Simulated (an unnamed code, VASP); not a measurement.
# NiO: VASP beside the unnamed code

Wanted: the spread between two codes on one cell, functional and k mesh. The cell comes out of the VASP series on this material, whose earlier steps may have relaxed, scaled or displaced it; both programs get it as it stands.

Main program and level: unnamed code; plane waves, with VASP 6.6.1 beside it; relaxation of cell and atoms at PBE with D3(BJ), DFT+U.

**1. The starting structure**

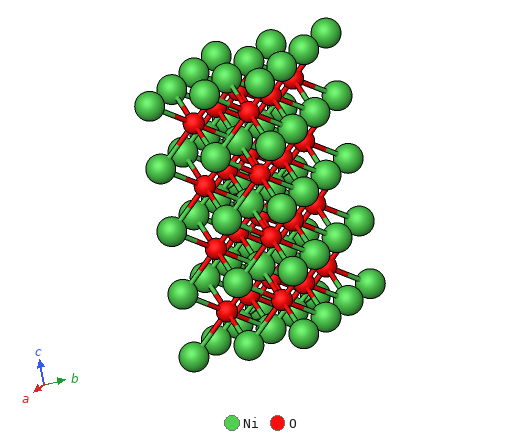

The starting structure, seen slightly off an axis (nickel green, oxygen red). 3×2×2 cells are drawn. Bonds to atoms that aren't drawn are left out. Some periodic images of atoms are drawn too.

**2. VASP: relaxation of cell and atoms, PBE with D3(BJ), DFT+U**

The relaxed volume is the usual yardstick between codes: its relative difference is about their pressure difference at one cell divided by the bulk modulus.

Lines of VASP's logs that name or quote its potential files are left out.

Contents of INCAR:

```
SYSTEM = NiO
PREC = Accurate
ENCUT = 520
EDIFF = 1E-06
NELM = 100
ISMEAR = 0
SIGMA = 0.05
LREAL = .FALSE.
ALGO = Normal
GGA = PE
IVDW = 12
NBANDS = 24
ISPIN = 2
MAGMOM = 1.69 -1.69 0 0
LDAU = .TRUE.
LDAUTYPE = 2
LDAUL = 2 -1
LDAUU = 5 0
LDAUJ = 0 0
LDAUPRINT = 1
LASPH = .TRUE.
LMAXMIX = 4
LORBIT = 11
LWAVE = .FALSE.
LCHARG = .FALSE.
KPAR = 4
IBRION = 2
NSW = 60
ISIF = 3
EDIFFG = -0.01
```

Contents of POSCAR:

```
NiO
1.0
    0.0000000000      2.0859016414      2.0859016414
    2.0859016414      0.0000000000      2.0859016414
    4.1718032828      4.1718032828      0.0000000000
Ni O
2 2
Direct
    0.0000000000      0.0000000000      0.0000000000
    0.0000000000      0.0000000000      0.5000000000
    0.5000000000      0.5000000000      0.2500000000
    0.5000000000      0.5000000000      0.7500000000
```

Contents of KPOINTS:

```
Automatic mesh
0
Gamma
9 9 9
0 0 0
```

The projector-augmented-wave data sets are Ni and O (PBE family, release 64).

On the command line:

```sh
> mpirun -np 4 vasp_std
```

Numbers of over 12 decimals in the logs are rounded to 6 here.

Log:

```text
[banner, memory and clock lines left out]
running    4 mpi-ranks, on    1 nodes
 distrk:  each k-point on    1 cores,    4 groups
 distr:  one band on    1 cores,    1 groups

 POSCAR found type information on POSCAR NiO
 POSCAR found :  2 types and       4 ions
 LDA part: xc-table for (Slater+PW92), standard interpolation
 POSCAR, INCAR and KPOINTS ok, starting setup
 FFT: planning ... GRIDC
 FFT: planning ... GRID_SOFT
 FFT: planning ... GRID
 WAVECAR not read
 entering main loop
       N       E                     dE             d eps       ncg     rms          rms(c)
DAV:   1     0.249812216327E+03    0.24981E+03   -0.15340E+04  8368   0.178E+03
DAV:   2     0.335339383033E+01   -0.24646E+03   -0.22345E+03  8744   0.362E+02
DAV:   3    -0.203918884278E+02   -0.23745E+02   -0.22998E+02  9400   0.130E+02
DAV:   4    -0.207946757144E+02   -0.40279E+00   -0.40235E+00  9088   0.173E+01
DAV:   5    -0.208039286889E+02   -0.92530E-02   -0.92527E-02  9832   0.253E+00    0.216E+01
DAV:   6    -0.195409625397E+02    0.12630E+01   -0.20337E+01 11768   0.103E+02    0.230E+01
DAV:   7    -0.205846922886E+02   -0.10437E+01   -0.43966E+00  9792   0.422E+01    0.116E+01
DAV:   8    -0.207677327529E+02   -0.18304E+00   -0.92473E-01 11272   0.183E+01    0.852E+00
DAV:   9    -0.208761752219E+02   -0.10844E+00   -0.14062E-01 10232   0.135E+01    0.145E+00
DAV:  10    -0.208732722669E+02    0.29030E-02   -0.67474E-02 12176   0.504E+00    0.419E-01
DAV:  11    -0.208756185138E+02   -0.23462E-02   -0.21420E-02  8248   0.147E+00    0.133E-01
DAV:  12    -0.208758561082E+02   -0.23759E-03   -0.35453E-04 10904   0.227E-01    0.751E-02
DAV:  13    -0.208759552794E+02   -0.99171E-04   -0.18909E-04 10320   0.402E-01    0.446E-02
DAV:  14    -0.208759710657E+02   -0.15786E-04   -0.66167E-05 10096   0.188E-01    0.117E-02
DAV:  15    -0.208759734527E+02   -0.23870E-05   -0.11144E-05  9264   0.365E-02    0.481E-03
DAV:  16    -0.208759738846E+02   -0.43191E-06   -0.35179E-07  4848   0.160E-02
   1 F= -.21941245E+02 E0= -.21941245E+02  d E =-.219412E+02  mag=    -0.0000
 curvature:   0.00 expect dE= 0.000E+00 dE for cont linesearch  0.000E+00
 trial: gam= 0.00000 g(F)=  0.353E-58 g(S)=  0.198E-02 ort = 0.000E+00 (trialstep = 0.100E+01)
 search vector abs. value=  0.198E-02
 bond charge predicted
       N       E                     dE             d eps       ncg     rms          rms(c)
DAV:   1    -0.208880289846E+02   -0.12056E-01   -0.31982E-01  8200   0.895E+00    0.102E+00
DAV:   2    -0.208717336683E+02    0.16295E-01   -0.52508E-02  8936   0.491E+00    0.766E-01
DAV:   3    -0.208706431146E+02    0.10906E-02   -0.22105E-03  9760   0.725E-01    0.400E-01
DAV:   4    -0.208703330175E+02    0.31010E-03   -0.55239E-04  8984   0.266E-01    0.174E-01
DAV:   5    -0.208701682654E+02    0.16475E-03   -0.68044E-05 14624   0.275E-01    0.654E-02
DAV:   6    -0.208701595933E+02    0.86722E-05   -0.96928E-05  8408   0.212E-01    0.227E-02
DAV:   7    -0.208701609121E+02   -0.13188E-05   -0.15790E-05 11136   0.521E-02    0.114E-02
DAV:   8    -0.208701616031E+02   -0.69105E-06   -0.68945E-07  4600   0.322E-02
   2 F= -.21941441E+02 E0= -.21941441E+02  d E =-.195101E-03  mag=    -0.0000
 trial-energy change:   -0.000195  1 .order   -0.000113   -0.001984    0.001759
 step:   0.5626(harm=  0.5301)  dis= 0.00000  next Energy=   -21.941818 (dE=-0.573E-03)
 bond charge predicted
       N       E                     dE             d eps       ncg     rms          rms(c)
DAV:   1    -0.208765201937E+02   -0.63593E-02   -0.61103E-02  8192   0.392E+00    0.447E-01
DAV:   2    -0.208733999460E+02    0.31202E-02   -0.10091E-02  8896   0.217E+00    0.340E-01
DAV:   3    -0.208731878438E+02    0.21210E-03   -0.41532E-04  9712   0.325E-01    0.176E-01
DAV:   4    -0.208731245701E+02    0.63274E-04   -0.11071E-04  8872   0.111E-01    0.770E-02
DAV:   5    -0.208730914735E+02    0.33097E-04   -0.12682E-05 14240   0.125E-01    0.302E-02
DAV:   6    -0.208730887226E+02    0.27509E-05   -0.19153E-05  8416   0.943E-02    0.981E-03
DAV:   7    -0.208730892559E+02   -0.53334E-06   -0.27485E-06  7192   0.235E-02
   3 F= -.21941792E+02 E0= -.21941792E+02  d E =-.547054E-03  mag=    -0.0000
 curvature:  -0.26 expect dE=-0.823E-05 dE for cont linesearch -0.321E-05
 trial: gam= 0.00000 g(F)=  0.163E-58 g(S)=  0.312E-04 ort =-0.155E-03 (trialstep = 0.913E+00)
 search vector abs. value=  0.312E-04
 reached required accuracy - stopping structural energy minimisation
```

Parts of OUTCAR (step 2):

```text
ion  position               nearest neighbor table
   1  0.000  0.000  0.000-   4 2.09   3 2.09   4 2.09   3 2.09   4 2.09   3 2.09   2 2.95   2 2.95
                             2 2.95   2 2.95   2 2.95   2 2.95
   2  0.000  0.000  0.500-   3 2.09   3 2.09   4 2.09   3 2.09   4 2.09   4 2.09   1 2.95   1 2.95
                             1 2.95   1 2.95   1 2.95   1 2.95
   3  0.500  0.500  0.250-   1 2.09   1 2.09   2 2.09   1 2.09   2 2.09   2 2.09
   4  0.500  0.500  0.750-   2 2.09   1 2.09   2 2.09   1 2.09   2 2.09   1 2.09

  LATTYP: Found a trigonal (rhomboedric) cell.
 ALAT       =     5.1093946751
 COS(alpha) =     0.8333333333

 Subroutine GETGRP returns: Found 12 space group operations
 (whereof 12 operations were pure point group operations)

The static configuration has the point symmetry D_3d.

 Found     85 irreducible k-points:

   k-points           NKPTS =     85   k-points in BZ     NKDIM =     85   number of bands    NBANDS=     24

   dimension x,y,z NGX =    24 NGY =   24 NGZ =   48
   dimension x,y,z NGXF=    48 NGYF=   48 NGZF=   96

   ENCUT  =  520.0 eV  38.22 Ry    6.18 a.u.   5.48  5.48 10.97*2*pi/ulx,y,z

   NELECT =      32.0000    total number of electrons

 k-points in reciprocal lattice and weights: Automatic mesh
   0.00000000  0.00000000  0.00000000       0.001
   0.11111111  0.00000000  0.00000000       0.008
   0.22222222  0.00000000  0.00000000       0.008
   0.33333333  0.00000000  0.00000000       0.008
   0.44444444  0.00000000  0.00000000       0.008
   0.11111111  0.11111111  0.00000000       0.008
   0.22222222  0.11111111  0.00000000       0.016
   0.33333333  0.11111111  0.00000000       0.016
   0.44444444  0.11111111  0.00000000       0.016
[...]
-0.11111111 -0.22222222  0.22222222       0.016
[...]
spin component  2

  0.9802 -0.0000 -0.0000 -0.0000 -0.0000
 -0.0000  0.9802 -0.0000  0.0000  0.0000
 -0.0000 -0.0000  1.0244 -0.0000 -0.0000
 -0.0000  0.0000 -0.0000  0.9802 -0.0000
 -0.0000  0.0000 -0.0000 -0.0000  1.0244

 occupancies and eigenvectors

  o =  0.1776  v =  0.0003  0.0001 -1.0000  0.0001 -0.0019  0.0000  0.0000  0.0000  0.0000  0.0000      0.0000  0.0000  0.0000  0.0000  0.0000  0.0000  0.0000  0.0000  0.0000  0.0000
  o =  0.1776  v =  0.0000  0.0002 -0.0019 -0.0002  1.0000  0.0000  0.0000  0.0000  0.0000  0.0000      0.0000  0.0000  0.0000  0.0000  0.0000  0.0000  0.0000  0.0000  0.0000  0.0000
  o =  0.9778  v =  0.5940 -0.1881  0.0002  0.7821  0.0002  0.0000  0.0000  0.0000  0.0000  0.0000      0.0000  0.0000  0.0000  0.0000  0.0000  0.0000  0.0000  0.0000  0.0000  0.0000
  o =  0.9778  v =  0.5602  0.7945  0.0002 -0.2344 -0.0002  0.0000  0.0000  0.0000  0.0000  0.0000      0.0000  0.0000  0.0000  0.0000  0.0000  0.0000  0.0000  0.0000  0.0000  0.0000
  o =  0.9778  v =  0.5774 -0.5774 -0.0000 -0.5774  0.0000  0.0000  0.0000  0.0000  0.0000  0.0000      0.0000  0.0000  0.0000  0.0000  0.0000  0.0000  0.0000  0.0000  0.0000  0.0000
  o =  0.9802  v =  0.0000  0.0000  0.0000  0.0000  0.0000 -0.2603  0.5401 -0.0004 -0.8004 -0.0013      0.0000  0.0000  0.0000  0.0000  0.0000  0.0000  0.0000  0.0000  0.0000  0.0000
  o =  0.9802  v =  0.0000  0.0000  0.0000  0.0000  0.0000  0.7739  0.6123  0.0013  0.1616 -0.0004      0.0000  0.0000  0.0000  0.0000  0.0000  0.0000  0.0000  0.0000  0.0000  0.0000
  o =  0.9802  v =  0.0000  0.0000  0.0000  0.0000  0.0000 -0.5774  0.5774 -0.0000  0.5774 -0.0000      0.0000  0.0000  0.0000  0.0000  0.0000  0.0000  0.0000  0.0000  0.0000  0.0000
  o =  1.0244  v =  0.0000  0.0000  0.0000  0.0000  0.0000  0.0000  0.0010 -0.0000 -0.0010  1.0000      0.0000  0.0000  0.0000  0.0000  0.0000  0.0000  0.0000  0.0000  0.0000  0.0000
  o =  1.0244  v =  0.0000  0.0000  0.0000  0.0000  0.0000  0.0011  0.0006 -1.0000  0.0006 -0.0000      0.0000  0.0000  0.0000  0.0000  0.0000  0.0000  0.0000  0.0000  0.0000  0.0000

 average (electrostatic) potential at core
       1 -84.1218       2 -84.1218       3 -67.6054       4 -67.6054

 E-fermi :   6.7712

 spin component 1
 k-point     1 :       0.0000    0.0000    0.0000
  band No.  band energies     occupation
    ...
     12       5.5089      1.00000
     13       5.5089      1.00000
     14       5.5166      1.00000
     15       5.6949      1.00000
     16       5.6950      1.00000
     17       9.8590      0.00000
     18      10.4336      0.00000
     19      10.4342      0.00000
     20      13.7694      0.00000
     21      18.3650      0.00000
    ...

 k-point     2 :       0.1111    0.0000    0.0000
  band No.  band energies     occupation
    ...
     12       4.9929      1.00000
     13       5.0468      1.00000
     14       5.1099      1.00000
     15       6.0395      1.00000
     16       6.1426      1.00000
     17      10.2655      0.00000
     18      10.3387      0.00000
     19      10.7183      0.00000
     20      14.5046      0.00000
     21      18.1937      0.00000
    ...

 k-point     3 :       0.2222    0.0000    0.0000
  band No.  band energies     occupation
    ...
     12       4.6783      1.00000
     13       4.7718      1.00000
     14       4.8682      1.00000
     15       6.1532      1.00000
     16       6.3502      1.00000
     17      10.2354      0.00000
     18      10.2503      0.00000
     19      12.2565      0.00000
     20      15.6796      0.00000
     21      17.8662      0.00000
    ...

 k-point     4 :       0.3333    0.0000    0.0000
  band No.  band energies     occupation
    ...
     12       4.4618      1.00000
     13       4.6087      1.00000
     14       4.8813      1.00000
     15       6.0711      1.00000
     16       6.1418      1.00000
     17      10.3817      0.00000
     18      10.4857      0.00000
     19      13.4089      0.00000
     20      15.3286      0.00000
     21      18.4610      0.00000
    ...

 k-point     5 :       0.4444    0.0000    0.0000
  band No.  band energies     occupation
    ...
     12       4.3435      1.00000
     13       4.3439      1.00000
     14       4.9805      1.00000
     15       5.8588      1.00000
     16       5.9940      1.00000
     17      10.5640      0.00000
     18      10.7201      0.00000
     19      13.7596      0.00000
     20      14.5175      0.00000
     21      18.3888      0.00000
    ...

 k-point     6 :       0.1111    0.1111    0.0000
  band No.  band energies     occupation
    ...
     12       4.8620      1.00000
     13       5.5212      1.00000
     14       5.5827      1.00000
     15       5.6246      1.00000
     16       5.9224      1.00000
     17       9.9704      0.00000
     18      10.4440      0.00000
     19      11.1750      0.00000
     20      14.4504      0.00000
     21      18.2993      0.00000
    ...

 Edisp (eV)   -1.06870

  Total       0.02121     0.02121     0.02121    -0.01436     0.01436     0.01436
  in kB       0.94049     0.94049     0.94049    -0.63681     0.63681     0.63681
  external pressure =        0.94 kB  Pullay stress =        0.00 kB

  energy-cutoff  :      520.00
  volume of cell :       36.13
      direct lattice vectors                 reciprocal lattice vectors
     0.000000000  2.082925530  2.082925530    -0.240082672  0.240011305  0.240082672
     2.082925530  0.000000000  2.082925530     0.240011305 -0.240082672  0.240082672
     4.164613083  4.164613083  0.001237977     0.120077019  0.120077019 -0.120077019

 POSITION                                       TOTAL-FORCE (eV/Angst)
 -----------------------------------------------------------------------------------
      0.00000      0.00000      0.00000        -0.000000     -0.000000     -0.000000
      2.08231      2.08231      0.00062        -0.000000     -0.000000     -0.000000
      2.08262      2.08262      2.08324        -0.000000      0.000000      0.000000
      4.16492      4.16492      2.08385         0.000000      0.000000     -0.000000
 -----------------------------------------------------------------------------------
    total drift:                                0.000000     -0.000000     -0.000000

  FREE ENERGIE OF THE ION-ELECTRON SYSTEM (eV)
  ---------------------------------------------------
  free  energy   TOTEN  =       -21.9417924728 eV

  energy  without entropy=      -21.9417924728  energy(sigma->0) =      -21.94179247

 reached required accuracy - stopping structural energy minimisation

 total charge
# of ion       s       p       d       tot
------------------------------------------
    1        0.342   0.425   8.250   9.018
    2        0.342   0.425   8.250   9.018
    3        1.551   3.469   0.000   5.021
    4        1.551   3.469   0.000   5.021
--------------------------------------------------
tot          3.787   7.789  16.500  28.077

 magnetization (x)
# of ion       s       p       d       tot
------------------------------------------
    1       -0.004  -0.008   1.699   1.688
    2        0.004   0.008  -1.699  -1.688
    3        0.000   0.000   0.000   0.000
    4        0.000   0.000   0.000   0.000
--------------------------------------------------
tot          0.000   0.000  -0.000  -0.000

[... 1 further part left out ...]
```

CONTCAR:

```
NiO
   1.00000000000000
     0.0000000000000000    2.0829255300253067    2.0829255300253067
     2.0829255300253067    0.0000000000000000    2.0829255300253067
     4.1646130827711811    4.1646130827711811    0.0012379772794329
  Ni              O
     2     2
Direct
     0.0000000000000000    0.0000000000000000    0.0000000000000000
     0.0000000000000000    0.0000000000000000    0.5000000000000000
     0.5000000000000000    0.5000000000000000    0.2500000000000000
     0.5000000000000000    0.5000000000000000    0.7500000000000000
```

(Part 1 of 2 ends here.)

[Lines on the potential files, build, host, timing and source positions are cut from VASP's logs without a mark.]

[Logs are printed without paths, hosts, clocks, repeated set-up lines and the standing remarks that a program may print on its own settings, such as how far it seeks lower states.]

[Hosts, paths, dates, database ids (printed as entryN), source tags and the programs' standing remarks are cut or masked in the printed files.]
